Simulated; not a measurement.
# AsN (model structure) sheet: optical absorption

Wanted: the polarisability per area and the absorbance of a AsN (model structure) sheet. The cell was made here by substitution or stacking, whether or not such a phase is known.

Method: DFT, PBE, plane-wave PAW, default files, scalar-relativistic, independent-particle optical response without local fields.

## Step 1: Starting point

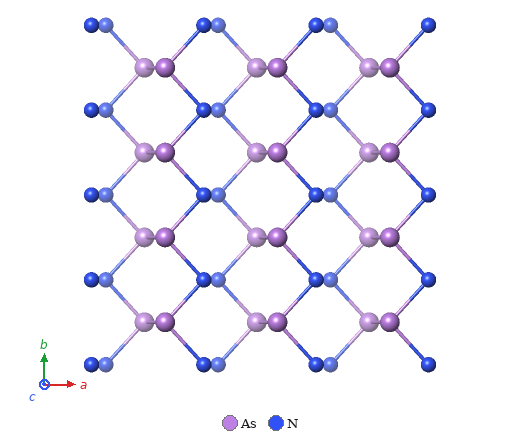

The cell as given, from above (arsenic purple, nitrogen blue). 3×4×1 cells are drawn. Bonds to atoms that aren't drawn are left out. Some periodic images of atoms are drawn too.

The cell holds 4 atoms: 2 As and 2 N. Cell: a = 3.985 Å, b = 3.010 Å, c = 27.888 Å, α = 90.0°, β = 90.0°, γ = 90.0°. All P replaced by N in a single layer of AsP. Vacuum lies along c. The height across the vacuum is the one that the program set for its solve, not the one typed.

Structure file:

```
As N
1.0
     3.98453    0.00000    0.00000
     0.00000    3.00964    0.00000
     0.00000    0.00000   27.88812
As N
2 2
Direct
  0.65625 0.50000 0.36629
  0.47109 0.50000 0.29299
  0.00000 0.00000 0.36249
  0.12734 0.00000 0.29679
```

## Step 2: Relaxation

The structure was built or cut out here, so it is relaxed before any spectrum is computed.

This step: DFT, PBE, plane-wave PAW, default files, scalar-relativistic, relaxation.

input.yaml

```yaml
crystal:
  lattice:
    - [3.98453391, 0.0, 0.0]
    - [0.0, 3.00964392, 0.0]
    - [0.0, 0.0, 18.38614449]
  atoms:
    - { symbol: As, position: [0.65624906, 0.5, 0.55558697] }
    - { symbol: As, position: [0.47109354, 0.5, 0.44441303] }
    - { symbol: "N", position: [0.0, 0.0, 0.54982135] }
    - { symbol: "N", position: [0.12734261, 0.0, 0.45017865] }
  periodic: [true, true, false]
kpoints:
  mp_grid: { grid: [7, 9, 1] }
scf:
  occupations: { method: fermi_dirac, width: 0.05 }
hamiltonian:
  xc: pbe
  pseudopotentials: { kind: paw }
output:
  forces: true
  stress: true
relax:
  f_tol: 0.02
  max_steps: 50
  cell: {}
```

Command:

```console
$ dft run input.yaml --threads 4 --pin off --max-ram 8192MiB --backend cpu --events-out ev --progress --plain --runs-dir out
```

Numbers of over 12 decimals in the logs are rounded to 6 here.

What it wrote:

```text
Warning: crystal.periodic: the lattice vector that does not repeat stood 0.000° off the slab's normal, 18.386 Å along it as the deck builds it. The run solves the slab on a vector along the normal, 27.888 Å long, with every atom where it was (on the deck's vector they left 16.34 Å outside them, and the widest stretch free of ions among them is 1.83 Å). A fractional position that the run reports is one of the run's ce [...]
crystal.periodic: the lattice vector that does not repeat stood 0.000° off the slab's normal, 18.386 Å along it as the deck builds it. The run solves the slab on a vector along the normal, 27.888 Å long, with every atom where it was (on the deck's vector they left 16.34 Å outside them, and the widest stretch free of ions among them is 1.83 Å). A fractional position that the run reports is one of the run's cell, which [...]
Engine: dft, x86_64-unknown-linux-gnu
Pseudopotentials: kind: paw
Pseudopotential: As, paw, valence charge 15, recommended cutoff 420 eV (normal), As.paw
Pseudopotential: N, paw, valence charge 5, recommended cutoff 420 eV (normal), N.paw
Functional definition: PBE
  parameter kappa = 0.804
  parameter beta = 0.066725
  exchange = pbe_x(kappa = kappa, mu = beta*pi^2/3)
  correlation = pbe_c(beta = beta)
Crystal: 4 atoms, lattice volume = 334.435 Å³
Basis set: ecut = 420 eV, 6515 PW (Γ), exchange–correlation on 54×48×384 points (8 copies of the dense FFT grid, shifted against one another)
Bands: 24, of which v1, the nominal top of the filled ones, is band 20 counted from 1 (19 counted from 0)
Symmetry: 4 space group operations
Space group: P2/m (ITA 10), of the structure as read, at distance tolerance 6.9e-5 Å
k-points: 20 of 63
Non-local potential: As, projectors of the file, l = 0: 2, l = 1: 2, l = 2: 3, l = 3: 1
Non-local potential: N, projectors of the file, l = 0: 2, l = 1: 2, l = 2: 1
PAW form: soft (Blöchl's): semilocal exchange-correlation on the pseudo side does not see the compensation charge
PAW one-centre angular grid: As, 590 points (default); XC on 64 Gauss nodes
PAW one-centre angular grid: N, 110 points (default); XC on 64 Gauss nodes
Initial density: superposition of atomic densities (neutral atoms: chi_scale 0, normalization atom), corrected by the library's trained network
Initial wavefunctions: pseudopotential atomic-orbital guess
Functional: x = pbe(κ = 0.804, μ = 0.219515), c = pbe(β = 0.066725)
SCF iter   1: F=—  HF=-10475.763545 eV  |F-HF|=—  |Δ(HF+E_count)|=         —  Δρ=4.18e-3  dr2=3.76e-2  ethr=1.77e-3  ⟨swp⟩=9.2  Hψ=2724  notcnv=0
preconditioner: auto → Resta (q_TF=auto, 1.915 Å⁻¹)  ε∞=1.8  [insulator: Δε(μ)=0.861 eV  Ē_g=9.881 eV  σ=0.050 eV  W_gap=1.00  n_scr=34 (ndim 8)  ℏωp=9.1 eV  f_vac=0.789  D(μ)=0.00/eV (n_scr^D=0)  ε∞_Penn≈1.8  vacuum switching on, ρ_ref=7.1e-3 e/Å³]
SCF iter   2: F=—  HF=-10475.753936 eV  |F-HF|=—  |Δ(HF+E_count)|=   9.61e-3  Δρ=1.88e-3  dr2=4.85e-3  ethr=9.40e-5  ⟨swp⟩=4.0  Hψ=1358  notcnv=0
SCF iter   3: F=—  HF=-10475.753220 eV  |F-HF|=—  |Δ(HF+E_count)|=   7.16e-4  Δρ=4.77e-4  dr2=5.78e-4  ethr=1.21e-5  ⟨swp⟩=3.0  Hψ=796  notcnv=0
SCF iter   4: F=—  HF=-10475.753257 eV  |F-HF|=—  |Δ(HF+E_count)|=   3.71e-5  Δρ=2.57e-4  dr2=2.61e-4  ethr=1.44e-6  ⟨swp⟩=3.2  Hψ=939  notcnv=0
SCF iter   5: F=—  HF=-10475.753203 eV  |F-HF|=—  |Δ(HF+E_count)|=   5.36e-5  Δρ=5.30e-5  dr2=5.62e-6  ethr=6.54e-7  ⟨swp⟩=2.3  Hψ=646  notcnv=0
SCF iter   6: F=—  HF=-10475.753263 eV  |F-HF|=—  |Δ(HF+E_count)|=   5.99e-5  Δρ=1.74e-5  dr2=6.54e-7  ethr=1.41e-8  ⟨swp⟩=3.0  Hψ=1037  notcnv=0
SCF iter   7: F=—  HF=-10475.753261 eV  |F-HF|=—  |Δ(HF+E_count)|=   1.70e-6  Δρ=8.63e-6  dr2=1.60e-7  ethr=2.50e-10  ⟨swp⟩=7.0  Hψ=2444  notcnv=0
SCF iter   8: F=-10475.753261 eV  HF=-10475.753261 eV  |F-HF|=2.04e-9  |Δ(HF+E_count)|=   2.01e-7  Δρ=9.15e-7  dr2=2.06e-9  ethr=2.50e-10  ⟨swp⟩=5.0  Hψ=1919  notcnv=0
SCF 1 converged in 8 iterations: F = -10475.753261 eV  dr2 = 2.06e-9
  greatest PAW one-centre occupation: 0.999 electrons in one spin orbital (limit 2), on the As atom at site 1 (counted from 0), in its partial waves of l = 2
relax step   1: F+E_penalty+E_count = -10475.75326125 eV  Δ(F+E_penalty+E_count) = +0.000e0 eV  max|allowed force component| = 5.246e0 eV/Å  Δτ_max = 0.0000 Å  P = -3.677 N/m  Ω = 334.435 Å³  fix = [c, alpha, beta]  reactions: c -0.000 N/m; beta +0.000 N/m/rad  (8 SCF iters, dr2 threshold 1.00e-7 eV, accepted)
Crystal: 4 atoms, lattice volume = 339.381 Å³
Basis set: ecut = 420 eV, 6687 PW (Γ), exchange–correlation on 54×48×384 points (8 copies of the dense FFT grid, shifted against one another)
Initial density: handed on by an earlier stage of this run
Initial wavefunctions: those handed on with the density
iter 1 solved again at ethr=2.66e-3 eV; its pass at ethr=3.10e-3 eV (dr2=1.07e0 eV) is discarded
SCF iter   1: F=—  HF=-10476.904945 eV  |F-HF|=—  |Δ(HF+E_count)|=         —  Δρ=1.81e-2  dr2=1.06e0  ethr=2.66e-3  ⟨swp⟩=1.1  Hψ=3455  notcnv=0
preconditioner: auto → LDOS  [metal: Δε(μ)=0.060 eV  Ē_g=10.070 eV  σ=0.050 eV  W_gap=0.28  n_scr=34 (ndim 8)  ℏωp=9.0 eV  f_vac=0.781  D(μ)=1.11/eV (n_scr^D=6)  β→1.0]
SCF iter   2: F=—  HF=-10476.774321 eV  |F-HF|=—  |Δ(HF+E_count)|=   1.31e-1  Δρ=1.16e-2  dr2=4.04e-1  ethr=2.66e-3  ⟨swp⟩=4.8  Hψ=1027  notcnv=0
SCF iter   3: F=—  HF=-10476.685400 eV  |F-HF|=—  |Δ(HF+E_count)|=   8.89e-2  Δρ=1.93e-3  dr2=1.19e-2  ethr=1.01e-3  ⟨swp⟩=3.0  Hψ=933  notcnv=0
SCF iter   4: F=—  HF=-10476.683983 eV  |F-HF|=—  |Δ(HF+E_count)|=   1.42e-3  Δρ=5.04e-4  dr2=1.20e-3  ethr=2.98e-5  ⟨swp⟩=3.0  Hψ=891  notcnv=0
SCF iter   5: F=—  HF=-10476.683864 eV  |F-HF|=—  |Δ(HF+E_count)|=   1.19e-4  Δρ=1.55e-4  dr2=8.00e-5  ethr=3.00e-6  ⟨swp⟩=2.9  Hψ=786  notcnv=0
SCF iter   6: F=—  HF=-10476.683979 eV  |F-HF|=—  |Δ(HF+E_count)|=   1.15e-4  Δρ=4.65e-5  dr2=6.18e-6  ethr=2.00e-7  ⟨swp⟩=3.0  Hψ=803  notcnv=0
SCF iter   7: F=-10476.683992 eV  HF=-10476.683992 eV  |F-HF|=7.43e-7  |Δ(HF+E_count)|=   1.26e-5  Δρ=8.14e-6  dr2=1.77e-7  ethr=1.00e-9  ⟨swp⟩=5.0  Hψ=2524  notcnv=0
SCF 2 converged in 7 iterations: F = -10476.683992 eV  dr2 = 1.77e-7
relax step   2: F+E_penalty+E_count = -10476.68399225 eV  Δ(F+E_penalty+E_count) = -9.307e-1 eV  max|allowed force component| = 1.903e0 eV/Å  Δτ_max = 0.1961 Å  P = -5.222 N/m  Ω = 339.381 Å³  energy of the carried Pulay correction = -1.752e-3 eV  fix = [c, alpha, beta]  reactions: c -0.000 N/m; beta -0.000 N/m/rad  (7 SCF iters, dr2 threshold 4.00e-7 eV, accepted)
Crystal: 4 atoms, lattice volume = 334.610 Å³
[...]
[... from here on, the SCF cycles and remarks between the steps are left out ...]
relax step   4: F+E_penalty+E_count = -10477.03111529 eV  Δ(F+E_penalty+E_count) = +5.473e-1 eV  max|allowed force component| = 6.320e0 eV/Å  Δτ_max = 0.1479 Å  P = +1.841 N/m  Ω = 325.854 Å³  energy of the carried Pulay correction = +3.103e-3 eV  fix = [c, alpha, beta]  (7 SCF iters, dr2 threshold 4.00e-7 eV, rejected (line search))
relax step   5: F+E_penalty+E_count = -10477.65771317 eV  Δ(F+E_penalty+E_count) = -7.929e-2 eV  max|allowed force component| = 4.358e-1 eV/Å  Δτ_max = 0.0622 Å  P = -0.911 N/m  Ω = 327.183 Å³  energy of the carried Pulay correction = +2.617e-3 eV  fix = [c, alpha, beta]  reactions: c -0.000 N/m; beta +0.000 N/m/rad  (10 SCF iters, accepted)
relax step   6: F+E_penalty+E_count = -10477.67484709 eV  Δ(F+E_penalty+E_count) = -1.713e-2 eV  max|allowed force component| = 1.612e-1 eV/Å  Δτ_max = 0.0133 Å  P = -0.394 N/m  Ω = 325.408 Å³  energy of the carried Pulay correction = +3.266e-3 eV  fix = [c, alpha, beta]  reactions: c -0.000 N/m; beta +0.000 N/m/rad  (5 SCF iters, dr2 threshold 4.00e-7 eV, accepted)
relax step   7: F+E_penalty+E_count = -10477.67767831 eV  Δ(F+E_penalty+E_count) = -2.831e-3 eV  max|allowed force component| = 1.210e-1 eV/Å  Δτ_max = 0.0070 Å  P = +0.127 N/m  Ω = 324.699 Å³  energy of the carried Pulay correction = +3.527e-3 eV  fix = [c, alpha, beta]  reactions: c +0.000 N/m; beta -0.000 N/m/rad  (5 SCF iters, dr2 threshold 4.00e-7 eV, accepted)
relax step   8: F+E_penalty+E_count = -10477.67827565 eV  Δ(F+E_penalty+E_count) = -5.973e-4 eV  max|allowed force component| = 4.010e-3 eV/Å  Δτ_max = 0.0046 Å  P = +0.047 N/m  Ω = 325.459 Å³  energy of the carried Pulay correction = +3.248e-3 eV  fix = [c, alpha, beta]  reactions: c +0.000 N/m; beta -0.000 N/m/rad  (5 SCF iters, dr2 threshold 4.00e-7 eV, accepted)
relax step   9: F+E_penalty+E_count = -10477.67819964 eV  Δ(F+E_penalty+E_count) = +7.601e-5 eV  max|allowed force component| = 7.658e-3 eV/Å  Δτ_max = 0.0011 Å  P = +0.023 N/m  Ω = 325.867 Å³  energy of the carried Pulay correction = +3.098e-3 eV  fix = [c, alpha, beta]  reactions: c +0.000 N/m; beta -0.000 N/m/rad  (5 SCF iters, dr2 threshold 1.54e-8 eV, accepted)
relax step  10: F+E_penalty+E_count = -10477.67806461 eV  Δ(F+E_penalty+E_count) = +1.350e-4 eV  max|allowed force component| = 2.388e-2 eV/Å  Δτ_max = 0.0012 Å  P = +0.078 N/m  Ω = 325.928 Å³  energy of the carried Pulay correction = +3.076e-3 eV  fix = [c, alpha, beta]  (6 SCF iters, dr2 threshold 6.08e-9 eV, rejected (line search))
relax step  11: F+E_penalty+E_count = -10477.67814139 eV  Δ(F+E_penalty+E_count) = +5.825e-5 eV  max|allowed force component| = 6.043e-4 eV/Å  Δτ_max = 0.0008 Å  P = +0.013 N/m  Ω = 326.127 Å³  energy of the carried Pulay correction = +3.003e-3 eV  fix = [c, alpha, beta]  reactions: c +0.000 N/m; beta -0.000 N/m/rad  (7 SCF iters, accepted)
relax step  12: F+E_penalty+E_count = -10477.67557787 eV  Δ(F+E_penalty+E_count) = +2.564e-3 eV  max|allowed force component| = 7.076e-4 eV/Å  Δτ_max = 0.0000 Å  P = -0.024 N/m  Ω = 326.127 Å³  fix = [c, alpha, beta]  reactions: c +0.000 N/m; beta -0.000 N/m/rad  stress off target by 5.86e-2 N/m on what of the cell is left free  SCF on the basis re-selected at this cell (its energy is not comparable with the rows above)  (6 SCF iters)
relax step  13: F+E_penalty+E_count = -10477.67555176 eV  Δ(F+E_penalty+E_count) = +2.611e-5 eV  max|allowed force component| = 1.519e-3 eV/Å  Δτ_max = 0.0004 Å  P = +0.002 N/m  Ω = 326.216 Å³  energy of the carried Pulay correction = -3.951e-5 eV  fix = [c, alpha, beta]  reactions: c -0.000 N/m; beta +0.000 N/m/rad  (5 SCF iters, dr2 threshold 5.92e-9 eV, accepted)
iter 1 solved again at ethr=3.29e-7 eV; its pass at ethr=3.10e-3 eV (dr2=1.32e-4 eV) is discarded
SCF iter   1: F=—  HF=-10477.675545 eV  |F-HF|=—  |Δ(HF+E_count)|=         —  Δρ=3.40e-6  dr2=5.84e-9  ethr=3.29e-7  ⟨swp⟩=5.5  Hψ=4766  notcnv=0
eigensolver tolerance schedule: the retry pair's looser diagonalisation over-reported the residual by 22536.64 of it (diagonalisation noise at an unbounded share of the residual, at the tolerance the schedule requests for it); recorded, not acted on — ethr = c·dr2/N_el stays at c = 1.0e-1
SCF iter   2: F=—  HF=-10477.675593 eV  |F-HF|=—  |Δ(HF+E_count)|=   4.83e-5  Δρ=1.82e-6  dr2=3.36e-9  ethr=1.46e-11  ⟨swp⟩=5.0  Hψ=1622  notcnv=0
SCF iter   3: F=—  HF=-10477.675595 eV  |F-HF|=—  |Δ(HF+E_count)|=   2.09e-6  Δρ=1.31e-6  dr2=6.12e-10  ethr=8.40e-12  ⟨swp⟩=3.3  Hψ=994  notcnv=0
SCF iter   4: F=—  HF=-10477.675600 eV  |F-HF|=—  |Δ(HF+E_count)|=   4.56e-6  Δρ=4.23e-7  dr2=5.98e-10  ethr=1.53e-12  ⟨swp⟩=3.8  Hψ=1075  notcnv=0
SCF iter   5: F=—  HF=-10477.675600 eV  |F-HF|=—  |Δ(HF+E_count)|=   1.93e-7  Δρ=1.10e-7  dr2=7.93e-11  ethr=1.49e-12  ⟨swp⟩=3.9  Hψ=1099  notcnv=0
SCF iter   6: F=-10477.675600 eV  HF=-10477.675600 eV  |F-HF|=1.53e-8  |Δ(HF+E_count)|=   1.39e-8  Δρ=3.93e-8  dr2=5.81e-12  ethr=1.00e-12  ⟨swp⟩=8.6  Hψ=2718  notcnv=0
SCF 14 converged in 6 iterations: F = -10477.675600 eV  dr2 = 5.81e-12
relax step  14: F+E_penalty+E_count = -10477.67559993 eV  Δ(F+E_penalty+E_count) = -4.818e-5 eV  max|allowed force component| = 1.534e-3 eV/Å  Δτ_max = 0.0000 Å  P = +0.002 N/m  Ω = 326.216 Å³  fix = [c, alpha, beta]  reactions: c +0.000 N/m; beta -0.000 N/m/rad  stress off target by 2.81e-3 N/m on what of the cell is left free  SCF on the basis re-selected at this cell (its energy is not comparable with the rows above)  (6 SCF iters)
basis re-selected at this cell: Δ(F+E_penalty+E_count) = -4.818e-5 eV, ΔP = +0.000 N/m vs the last step (what re-selecting the basis moved, of the pressure what is left beyond the Pulay correction that the steps carried, after the strain that the cell walked since its last selection, with what the two solves' SCF thresholds leave and, on support functions, any second-order correction that the steps lacked; it is no m [...]
SCF converged after 6 iterations
Free energy (F): -10477.675600 eV
Harris-Foulkes:  -10477.675600 eV  (|F-HF|=1.53e-8)
Internal energy: -10477.675595 eV  (E = F + TS)
E sigma→0 (E₀):  -10477.675598 eV
Entropy (-TS):   -0.000004 eV (-0.001 meV/atom)
Fermi energy:    -4.415602 eV
--- Per-component energies (eV) ---
  E_band       = -1067.442902
  E_kinetic    = 462.699149
  E_local      = -73846.506738  (includes V_loc(G=0)·N_el)
  E_nonlocal   = -1248.145481
  E_hartree    = 36723.030043
  E_xc         = -276.406592
  E_vxc        = -308.174247  (∫ρ·V_xc dr)
  E_paw        = -3924.162622  (= ΣΔE_a)
  E_vpaw       = 426.623735  (= ΣTr[D̂ρ^β])
  E_aug_tail   = 0.000195  (compensation charges beyond the density's cutoff)
  E_ewald      = 31631.816451
  E_smearing   = -0.000004  (= −TS)
  E_closure    = -0.000000  (closes the sum)
  Σ components = -10477.675600   (vs F -10477.675600, Δ=0.00e0)
--- Forces (eV/Å), atoms counted from 1 ---
  atom   1  As     0.00058747     0.00000000    -0.00110938
  atom   2  As    -0.00058747     0.00000000     0.00110938
  atom   3  N      0.00153445     0.00000000    -0.00083355
  atom   4  N     -0.00153445     0.00000000     0.00083355
  max |Σ_I F_I| component: 2.17e-19 eV/Å
--- 2D stress c σ (N/m, compression-positive) ---
        0.000895       0.000000       0.000000
        0.000000       0.002813       0.000000
        0.000000       0.000000       0.000000
  P = ½ c Tr σ = 0.0019 N/m
--- Relaxed structure (12 steps of the walk, 10 accepted, 2 SCFs on fresh bases) ---
  F+E_penalty+E_count = -10477.67559993 eV   max|allowed force component| = 1.534e-3 eV/Å   (the final SCF, on the basis selected at the relaxed cell)
  cell:  # Å, volume = 326.2159 Å³
    - [3.958586, 0, 0]
    - [0, 2.954920, 0]
    - [0, 0, 27.888120]
  atoms:
    - { symbol: As, position: [0.712797, 0.500000, 0.371164] }
    - { symbol: As, position: [0.414545, 0.500000, 0.288118] }
    - { symbol: N, position: [0.00918268, 0, 0.354194] }
    - { symbol: N, position: [0.118160, 0, 0.305088] }
```

It took 49 s on 4 threads of Intel Xeon Platinum 8488C (Sapphire Rapids), shared host; peak memory 0.74 GiB; 2.9 min of CPU time.

With the open boundary the program solves in a cell lengthened to 27.9 Å along the normal; volumes below are of that cell.

Step by step:

```csv
step,energy less that of the first step (eV),largest force component (eV/Å),volume (Å³)
1,0.0000,5.2464,334.44
2,-0.9307,1.9034,339.38
3,-1.8252,0.5529,334.61
4,-1.2779,6.3196,325.85
5,-1.9045,0.4358,327.18
6,-1.9216,0.1612,325.41
7,-1.9244,0.1210,324.70
8,-1.9250,0.0040,325.46
9,-1.9249,0.0077,325.87
10,-1.9248,0.0239,325.93
11,-1.9249,0.0006,326.13
12*,-1.9223,0.0007,326.13
13,-1.9223,0.0015,326.22
14*,-1.9223,0.0015,326.22
```

Relaxation steps marked * repeat the geometry before them on a plane-wave basis chosen anew for their cell, so energy and pressure can jump there. Relaxation steps 4, 10 were tried and not accepted.

The run keeps the 4 symmetry operations that it works with, so distortions that break them were not tested.

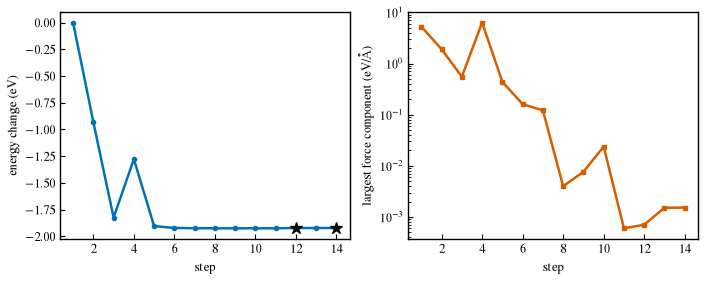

Energy and largest force along the relaxation. Stars mark steps on a basis chosen anew.

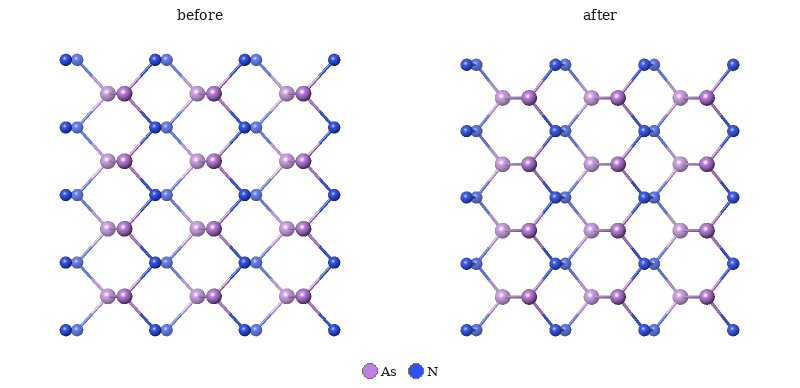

The structure before and after the relaxation, drawn at the same scale. Bonds to atoms that aren't drawn are left out.

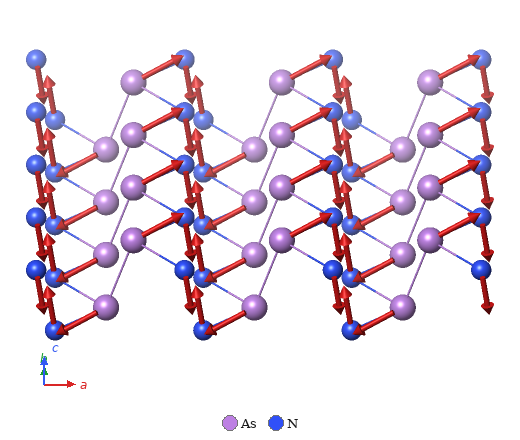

Displacements in the relaxation, exaggerated, measured against the changing cell; the longest in the cell stands for 0.26 Å. Bonds to atoms that aren't drawn are left out. 3×4×1 cells are drawn. Some periodic images of atoms are drawn too.

```
cell as run  before  after  change
      a (Å)   3.985  3.959  -0.7 %
      b (Å)   3.010  2.955  -1.8 %
```

The atoms that moved most (Å, along periodic axes as changes of fractional coordinates times the final cell, across vacuum about the mean position):

```csv
atom,dx,dy,dz,length
As1,0.224,0.000,0.136,0.262
As2,-0.224,0.000,-0.136,0.262
N3,0.036,0.000,-0.231,0.234
N4,-0.036,0.000,0.231,0.234
```

The relaxed structure:

```cif
data_structure
_symmetry_space_group_name_H-M 'P 1'
_symmetry_Int_Tables_number 1
_cell_length_a 3.9586
_cell_length_b 2.9549
_cell_length_c 27.8881
_cell_angle_alpha 90.000
_cell_angle_beta 90.000
_cell_angle_gamma 90.000
_cell_volume 326.22
loop_
_atom_site_label
_atom_site_type_symbol
_atom_site_fract_x
_atom_site_fract_y
_atom_site_fract_z
_atom_site_occupancy
As1 As 0.71280 0.50000 0.37116 1
As2 As 0.41455 0.50000 0.28812 1
N3 N 0.00918 0.00000 0.35419 1
N4 N 0.11816 0.00000 0.30509 1
```

The relaxation ends with a largest force component of 0.0015 eV/Å.

(Continued in part 2 of 2.)

[Logs are printed without paths, hosts, clocks, repeated set-up lines and the standing remarks that a program may print on its own settings, such as how far it seeks lower states.]

[Hosts, paths, dates, database ids (printed as entryN), source tags and the programs' standing remarks are cut or masked in the printed files.]
